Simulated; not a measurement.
# Single-point calculation of C2HF3

C2HF3, computed with RKS r2SCAN-D4/def2-TZVPP.

The geometry comes from this level: PBE0-D4/def2-TZVP.

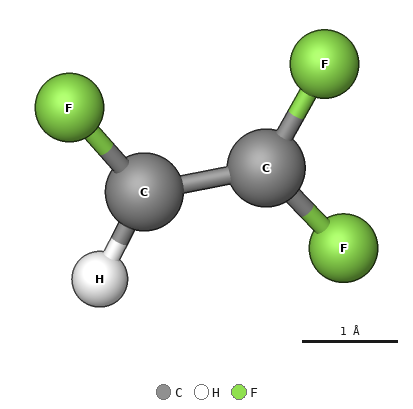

*The structure (ball-and-stick view, seen at a tilt).*

Bond lengths as drawn: C–C 1.32 Å, C–F 1.31 to 1.33 Å and C–H 1.08 Å.

Summary:

| quantity | value |
| --- | --- |
| outcome | converged |
| total energy | −10239.3565 eV |
| mean-field energy | −10239.3375 eV |
| dispersion energy | −0.0190 eV |
| SCF solution under orbital rotations | stable |
| hardware | 4 threads of Arm Neoverse V1, 23 GiB of memory available, shared host |
| wall time | 1.9 s (CPU time 6.2 s) |
| peak memory | 0.44 GiB |

The input:
```yaml
crystal:
  periodic: [false, false, false]
  atoms:
    - {symbol: C, position_ang: [0.439607, -0.648450, -0.447043]}
    - {symbol: H, position_ang: [-0.189999, -0.921793, -1.280290]}
    - {symbol: F, position_ang: [0.913230, -1.651166, 0.291306]}
    - {symbol: C, position_ang: [0.737951, 0.604221, -0.155849]}
    - {symbol: F, position_ang: [1.494299, 0.986288, 0.840186]}
    - {symbol: F, position_ang: [0.295116, 1.623644, -0.853762]}
basis:
  gaussian: {orbitals: def2-TZVPP}
hamiltonian: {xc: r2scan, dispersion: d4}
```

Launched with:
```bash
dft run in.yaml --threads 4 --pin off --events-out ev --progress --plain --max-ram 9574MiB
```

The program's output:
```
Functional definition: r2SCAN
  name "r2SCAN"
  cite "Furness, Kaplan, Ning, Perdew & Sun, J. Phys. Chem. Lett. 11, 8208 (2020) doi:10.1021/acs.jpclett.0c02405"
  cite "Furness, Kaplan, Ning, Perdew & Sun, J. Phys. Chem. Lett. 11, 9248 (2020) doi:10.1021/acs.jpclett.0c03077"
  parent r2scan
  parameter k0 = 0.174
  parameter k1 = 0.065
  parameter a1 = 4.9479
  exchange = r2scan_x(k0 = k0, k1 = k1, a1 = a1)
  correlation = r2scan_c
887 factors; their error is unknown
mean field evaluation 1: about -10236.3048 eV, gradient 4.1e1 eV
mean field evaluation 2: about -10234.5824 eV, gradient 4.6e1 eV
mean field evaluation 4: about -10239.3471 eV, gradient 2.2e0 eV
mean field evaluation 8: about -10239.3373 eV, gradient 4.7e-1 eV
mean field evaluation 16: about -10239.3375 eV, gradient 6.8e-5 eV
mean field -10239.33747693 eV, -376.2887118049 hartree, gradient 6.7e-5 eV, S^2 0.000000; 0 other end points of the search recorded, 0 dependent functions left out
reference -10239.33748363 eV, -376.2887120510 hartree; 20, 20 occupied and 149, 149 virtual orbitals, 887 factors
Total energy: -10239.35652195 eV, -376.2894116964 hartree
```
